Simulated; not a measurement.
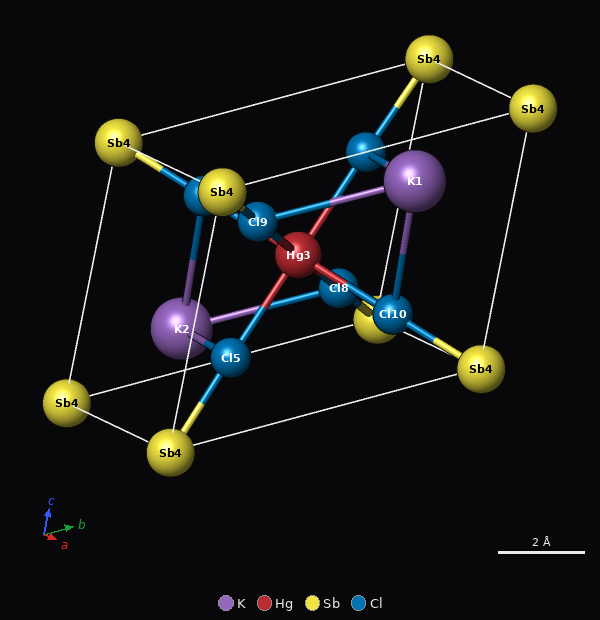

Figure 1. The structure as given in the input (ball-and-stick view of the cell of the calculation, seen slightly off an axis; atoms are numbered from 1 in the order of the input). An atom can appear more than once, as a periodic image.

## Run report: K2HgSbCl6, single-point calculation

K2HgSbCl6 (I4mm, 10 atoms in the cell), computed with DFT LDA, scalar-relativistic, plane waves, PAW, no spin polarisation.

The structure derives from a Materials Project entry. Figures and captions count atoms from 1; the log counts them from 0 in places.

Input
```yaml
crystal:
  lattice:
    - [0.0, 5.520333, 5.520333]
    - [5.520333, 0.0, 5.520333]
    - [5.520333, 5.520333, 0.0]
  atoms:
    - { symbol: K, position: [0.75, 0.75, 0.75] }
    - { symbol: K, position: [0.25, 0.25, 0.25] }
    - { symbol: Hg, position: [0.5, 0.5, 0.5] }
    - { symbol: Sb, position: [0.0045287123, 0.0045287123, -0.0045287123] }
    - { symbol: Cl, position: [0.761136, 0.238864, 0.238864] }
    - { symbol: Cl, position: [0.238864, 0.238864, 0.761136] }
    - { symbol: Cl, position: [0.238864, 0.761136, 0.761136] }
    - { symbol: Cl, position: [0.238864, 0.761136, 0.238864] }
    - { symbol: Cl, position: [0.761136, 0.238864, 0.761136] }
    - { symbol: Cl, position: [0.761136, 0.761136, 0.238864] }
basis:
  ecutwfc: 420
  fft_grid_basis: typed
kpoints:
  mp_grid: { grid: [4, 4, 4] }
hamiltonian:
  xc: lda
  pseudopotentials: { kind: paw }
scf:
  occupations: { method: gaussian, width: 0.05 }
output:
  forces: true
  stress: true
  eigenvalues: true
  bader: true
  write_density: true
  volumetric_format: npy
```

Machine: 2 threads of Arm Neoverse N1, 98 GiB of memory available, shared host.

Run as:
```bash
dft run input.yaml --threads 2 --pin off --max-ram 4096MiB --backend cpu --events-out ev --progress --plain --runs-dir out
```

Log
```
Engine: dft, aarch64-unknown-linux-gnu
Pseudopotentials: kind: paw
Pseudopotential: K, paw, valence charge 9, recommended cutoff 420 eV (normal), K.paw
Pseudopotential: Hg, paw, valence charge 20, recommended cutoff 420 eV (normal), Hg.paw
Pseudopotential: Sb, paw, valence charge 15, recommended cutoff 420 eV (normal), Sb.paw
Pseudopotential: Cl, paw, valence charge 7, recommended cutoff 420 eV (normal), Cl.paw
Functional definition: SPW92
  exchange = slater_x
  correlation = pw_c
Crystal: 10 atoms, lattice volume = 336.454 Å³
Basis set: ecut = 420 eV, 6615 PW (Γ)
Bands: 58, of which v1, the nominal top of the filled ones, is band 48 counted from 1 (47 counted from 0)
Symmetry: 8 space group operations
Space group: I4mm (ITA 107), of the structure as read, at distance tolerance 7.0e-5 Å
k-points: 13 of 64 (time reversal used)
Non-local potential: K, projectors of the file, l = 0: 3, l = 1: 2, l = 2: 2
Non-local potential: Hg, projectors of the file, l = 0: 3, l = 1: 2, l = 2: 2, l = 3: 1
Non-local potential: Sb, projectors of the file, l = 0: 2, l = 1: 2, l = 2: 2, l = 3: 2
Non-local potential: Cl, projectors of the file, l = 0: 2, l = 1: 2, l = 2: 2
PAW form: soft (Blöchl's): semilocal exchange-correlation on the pseudo side does not see the compensation charge
PAW frozen core: K, regenerated for the run's functional, and the local potential with it (the file was generated under x = pbe(κ = 0.804, μ = 0.2195149727645171), c = pbe(β = 0.06672455060314922))
PAW frozen core: Hg, regenerated for the run's functional, and the local potential with it (the file was generated under x = pbe(κ = 0.804, μ = 0.2195149727645171), c = pbe(β = 0.06672455060314922))
PAW frozen core: Sb, regenerated for the run's functional, and the local potential with it (the file was generated under x = pbe(κ = 0.804, μ = 0.2195149727645171), c = pbe(β = 0.06672455060314922))
PAW frozen core: Cl, regenerated for the run's functional, and the local potential with it (the file was generated under x = pbe(κ = 0.804, μ = 0.2195149727645171), c = pbe(β = 0.06672455060314922))
PAW one-centre angular grid: K, 110 points (default); XC on 64 Gauss nodes
PAW one-centre angular grid: Hg, 590 points (default); XC on 64 Gauss nodes
PAW one-centre angular grid: Sb, 590 points (default); XC on 64 Gauss nodes
PAW one-centre angular grid: Cl, 110 points (default); XC on 64 Gauss nodes
Initial density: superposition of atomic densities (neutral atoms: chi_scale 0, normalization atom), corrected by the library's trained network
Initial wavefunctions: pseudopotential atomic-orbital guess
Functional: x = slater, c = lda
SCF iter   1: F=—  HF=-29125.950543 eV  |F-HF|=—  |Δ(HF+E_count)|=         —  Δρ=5.93e-3  dr2=1.65e-1  ethr=1.77e-3  ⟨swp⟩=10.2  Hψ=3486  notcnv=0  defer=9
preconditioner: auto → LDOS  [insulator: Δε(μ)=0.151 eV  Ē_g=11.388 eV  σ=0.050 eV  W_gap=0.56  n_scr=58 (ndim 8)  ℏωp=17.3 eV  f_vac=0.194  D(μ)=8.34/eV (n_scr^D=58)  ε∞_Penn≈3.3  β→1.0]
SCF iter   2: F=—  HF=-29125.913682 eV  |F-HF|=—  |Δ(HF+E_count)|=   3.69e-2  Δρ=2.43e-3  dr2=4.03e-2  ethr=1.74e-4  ⟨swp⟩=2.2  Hψ=1481  notcnv=0  defer=69
SCF iter   3: F=—  HF=-29125.906797 eV  |F-HF|=—  |Δ(HF+E_count)|=   6.89e-3  Δρ=1.68e-3  dr2=1.93e-2  ethr=4.24e-5  ⟨swp⟩=2.0  Hψ=1341  notcnv=0  defer=30
automatic band count: iteration 3 solves 55 bands in place of 58: the levels show a gap, and the empty bands left out lie too high to hold charge; the band table lists the bands solved (type scf.n_extra_bands for more)
SCF iter   4: F=—  HF=-29125.903807 eV  |F-HF|=—  |Δ(HF+E_count)|=   2.99e-3  Δρ=9.26e-4  dr2=9.38e-3  ethr=2.03e-5  ⟨swp⟩=2.0  Hψ=1064  notcnv=0  defer=30
SCF iter   5: F=—  HF=-29125.902159 eV  |F-HF|=—  |Δ(HF+E_count)|=   1.65e-3  Δρ=5.00e-4  dr2=2.66e-3  ethr=9.87e-6  ⟨swp⟩=2.2  Hψ=1044  notcnv=0  defer=30
SCF iter   6: F=—  HF=-29125.901639 eV  |F-HF|=—  |Δ(HF+E_count)|=   5.20e-4  Δρ=2.89e-4  dr2=9.25e-4  ethr=2.80e-6  ⟨swp⟩=2.0  Hψ=1154  notcnv=0  defer=30
SCF iter   7: F=—  HF=-29125.901457 eV  |F-HF|=—  |Δ(HF+E_count)|=   1.82e-4  Δρ=2.12e-4  dr2=3.22e-4  ethr=9.74e-7  ⟨swp⟩=1.8  Hψ=806  notcnv=0  defer=29
SCF iter   8: F=—  HF=-29125.901387 eV  |F-HF|=—  |Δ(HF+E_count)|=   7.03e-5  Δρ=1.39e-4  dr2=1.23e-4  ethr=3.39e-7  ⟨swp⟩=2.3  Hψ=959  notcnv=0  defer=29
SCF iter   9: F=—  HF=-29125.901321 eV  |F-HF|=—  |Δ(HF+E_count)|=   6.53e-5  Δρ=2.66e-5  dr2=3.06e-6  ethr=1.30e-7  ⟨swp⟩=2.0  Hψ=1087  notcnv=0  defer=29
SCF iter  10: F=—  HF=-29125.901224 eV  |F-HF|=—  |Δ(HF+E_count)|=   9.70e-5  Δρ=1.05e-5  dr2=4.92e-7  ethr=3.22e-9  ⟨swp⟩=2.0  Hψ=1267  notcnv=0  defer=29
SCF iter  11: F=-29125.901224 eV  HF=-29125.901224 eV  |F-HF|=6.94e-8  |Δ(HF+E_count)|=   1.04e-7  Δρ=3.46e-6  dr2=8.50e-8  ethr=1.05e-10  ⟨swp⟩=10.7  Hψ=3689  notcnv=0
SCF 1 converged in 11 iterations: F = -29125.901224 eV  dr2 = 8.50e-8
  greatest PAW one-centre occupation: 1.000 electrons in one spin orbital (limit 2), on the Hg atom at site 2 (counted from 0), in its partial waves of l = 0
```

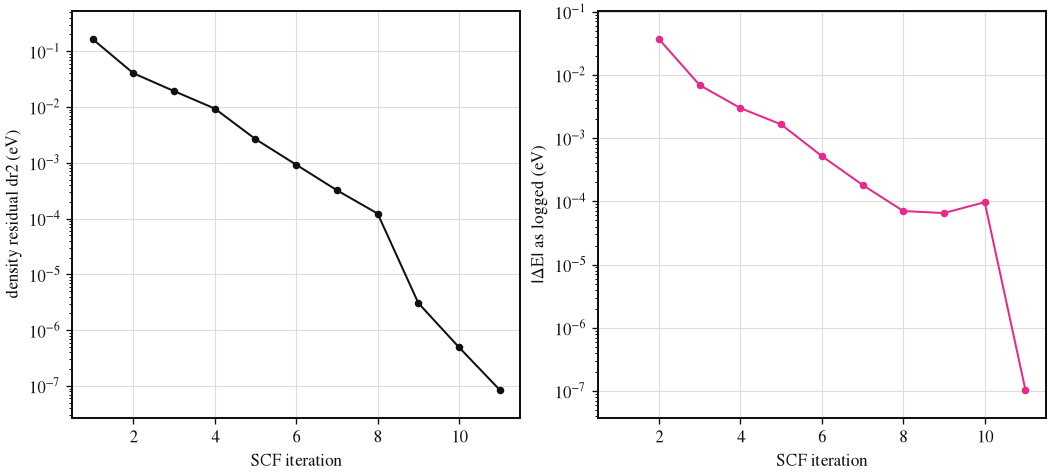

Figure 2. Convergence of the self-consistent field: density residual dr2 and size of the energy change against the SCF iteration. The residual falls at every step.

```
SCF converged after 11 iterations
Free energy (F): -29125.901224 eV
Harris-Foulkes:  -29125.901224 eV  (|F-HF|=6.94e-8)
Internal energy: -29125.890770 eV  (E = F + TS)
E sigma→0 (E₀):  -29125.895997 eV
Entropy (-TS):   -0.010454 eV (-1.045 meV/atom)
Fermi energy:    3.061673 eV
--- Per-component energies (eV) ---
  E_band       = -1258.191427
  E_kinetic    = 2276.126244
  E_local      = -9475.027399  (includes V_loc(G=0)·N_el)
  E_nonlocal   = 658.707441
  E_hartree    = 3839.319555
  E_xc         = -1252.484043
  E_vxc        = -1407.384238  (∫ρ·V_xc dr)
  E_paw        = -19316.041627  (= ΣΔE_a)
  E_vpaw       = -989.257670  (= ΣTr[D̂ρ^β])
  E_aug_tail   = 0.001423  (compensation charges beyond the density's cutoff)
  E_ewald      = -5859.285231
  E_core_change = 2.792867  (= ΣΔE_core)
  E_smearing   = -0.010454  (= −TS)
  E_closure    = 0.000000  (closes the sum)
  Σ components = -29125.901224   (vs F -29125.901224, Δ=0.00e0)
--- Forces (eV/Å), atoms counted from 1 ---
  atom   1  K      0.00000000     0.00000000     0.00462532
  atom   2  K      0.00000000    -0.00000000     0.00462532
  atom   3  Hg     0.00000000    -0.00000000     0.08718116
  atom   4  Sb     0.00000000     0.00000000    -0.37755229
  atom   5  Cl     0.02222908     0.00000000     0.02904433
  atom   6  Cl     0.00000000     0.00000000     0.12322069
  atom   7  Cl    -0.02222908     0.00000000     0.02904433
  atom   8  Cl     0.00000000     0.02222908     0.02904433
  atom   9  Cl     0.00000000    -0.02222908     0.02904433
  atom  10  Cl    -0.00000000     0.00000000     0.04179233
  max |Σ_I F_I| component: 6.99e-5 eV/Å
--- Stress (GPa, compression-positive) ---
       -2.572557       0.000000       0.000000
        0.000000      -2.572557       0.000000
        0.000000       0.000000      -2.522871
  P = ⅓ Tr σ = -2.5560 GPa (-25.560 kbar)
--- Band table (eV; the first three rows and the last of 13) ---
  k-point 0: bands = ["-110.7724", "-59.0843", "-59.0843", "-59.0842", "-27.1293", "-27.1290", "-26.5020", "-26.5008", "-26.4838", "-26.4838", "-26.4835", "-12.3165", "-11.7481", "-11.6925", "-11.6925", "-11.4922", "-11.4229", "-10.7760", "-10.7760", "-10.7735", "-10.7682", "-10.7660", "-10.7660", "-6.4233", "-2.8724", "-2.8666", "-2.5758", "-2.5758", "-2.5754", "-2.0012", "-2.0012", "-2.0010", "-0.6512", "-0.3487", "-0.3487", "-0.3392", "0.4557", "0.4573", "0.4573", "0.4628", "0.4869", "0.4869", "0.6423", "0.6818", "0.9499", "0.9681", "0.9681", "4.6650", "5.0392", "5.0392", "5.0508", "5.6476", "6.9595", "7.8662", "7.8672"]
  k-point 1: bands = ["-110.7724", "-59.0843", "-59.0843", "-59.0842", "-27.1293", "-27.1291", "-26.5020", "-26.5008", "-26.4838", "-26.4838", "-26.4835", "-12.2860", "-11.7717", "-11.7131", "-11.6860", "-11.5025", "-11.4336", "-10.7737", "-10.7726", "-10.7688", "-10.7662", "-10.7643", "-10.7616", "-6.3386", "-3.0036", "-3.0000", "-2.5902", "-2.5708", "-2.5706", "-2.4369", "-1.6270", "-1.6249", "-0.3930", "-0.3078", "-0.3064", "-0.2202", "0.2003", "0.2113", "0.3735", "0.3814", "0.5144", "0.5438", "0.5500", "0.7644", "0.8566", "0.8787", "0.8995", "3.4308", "5.5777", "5.5855", "5.8724", "6.2978", "7.1780", "8.0762", "8.0774"]
  k-point 2: bands = ["-110.7724", "-59.0843", "-59.0843", "-59.0842", "-27.1292", "-27.1292", "-26.5020", "-26.5008", "-26.4838", "-26.4838", "-26.4835", "-12.2492", "-11.8183", "-11.7167", "-11.6787", "-11.5135", "-11.4438", "-10.7713", "-10.7698", "-10.7658", "-10.7630", "-10.7629", "-10.7565", "-6.2480", "-3.0939", "-3.0923", "-2.7973", "-2.5653", "-2.5651", "-2.5505", "-1.0614", "-1.0488", "-0.5156", "-0.5037", "-0.4103", "-0.1735", "-0.1516", "-0.0895", "0.2534", "0.2603", "0.5938", "0.6052", "0.6463", "0.7342", "0.7807", "0.8073", "1.6019", "2.2885", "6.2346", "6.2447", "6.6630", "6.9042", "6.9965", "8.0837", "8.0838"]
  k-point 12: bands = ["-110.7724", "-59.0843", "-59.0843", "-59.0842", "-27.1292", "-27.1291", "-26.5020", "-26.5008", "-26.4838", "-26.4838", "-26.4835", "-12.2420", "-11.7927", "-11.7055", "-11.7055", "-11.5011", "-11.4896", "-10.7695", "-10.7695", "-10.7665", "-10.7588", "-10.7588", "-10.7550", "-6.2845", "-2.8677", "-2.6380", "-2.5798", "-2.5585", "-2.5585", "-1.9561", "-1.9062", "-1.9062", "-1.6685", "-0.4154", "-0.1053", "-0.0512", "-0.0512", "0.1835", "0.1835", "0.3494", "0.4691", "0.4691", "0.6151", "0.6151", "0.6376", "0.9410", "2.2229", "3.8145", "5.4837", "5.4837", "5.8563", "7.0165", "7.6530", "7.8080", "8.5979"]
--- Bader charges: 10 sites ---
  site symbol  charge [e]  shift [e]
     0      K      0.9159     0.0000
     1      K      0.9159     0.0000
     2     Hg      0.4324     0.0000
     3     Sb      1.5021     0.0010
     4     Cl     -0.6277     0.0002
     5     Cl     -0.6201     0.0003
     6     Cl     -0.6277     0.0002
     7     Cl     -0.6277     0.0002
     8     Cl     -0.6277     0.0002
     9     Cl     -0.6356     0.0001
  estimated error of the sums over rays = 1.2e-4 e
```

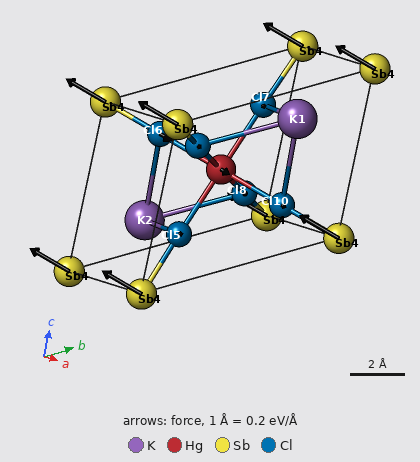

Figure 3. Forces on the atoms as black arrows (ball-and-stick view of the cell of the calculation, seen slightly off an axis; atoms are numbered from 1 in the order of the input); the smallest are left out. The largest act on Sb4 (0.38 eV/Å); Cl6 (0.12 eV/Å). The geometry is not a stationary point of this energy.

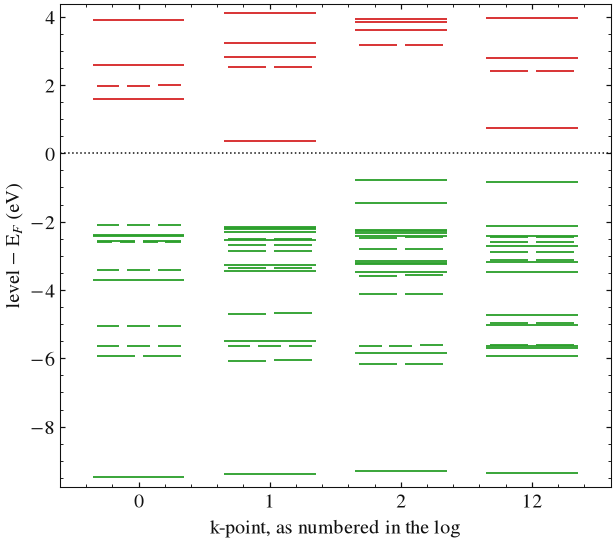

Figure 4. Kohn–Sham levels near the Fermi level (dotted) at the few k-points that the log prints; levels within 0.02 eV of each other stand side by side. The system is metallic on the full mesh.

Summary

```json
{"quantity": "outcome", "value": "converged"}
{"quantity": "space group (tolerance 0.01 Å)", "value": "I4mm (107)"}
{"quantity": "electrons treated", "value": "95"}
{"quantity": "free energy", "value": "−29125.9012 eV"}
{"quantity": "Fermi energy", "value": "3.062 eV"}
{"quantity": "gap on the k-point mesh", "value": "none (metallic)"}
{"quantity": "pressure", "value": "−2.56 GPa"}
{"quantity": "largest force (length of the vector)", "value": "0.378 eV/Å"}
{"quantity": "wall time", "value": "67 s (CPU time 2.2 min)"}
{"quantity": "peak memory", "value": "0.61 GiB"}
```

Remarks

Spin–orbit coupling is left out, which matters for Hg. The cell holds an odd number of electrons but the run has no spin polarisation, so a band is left half filled.
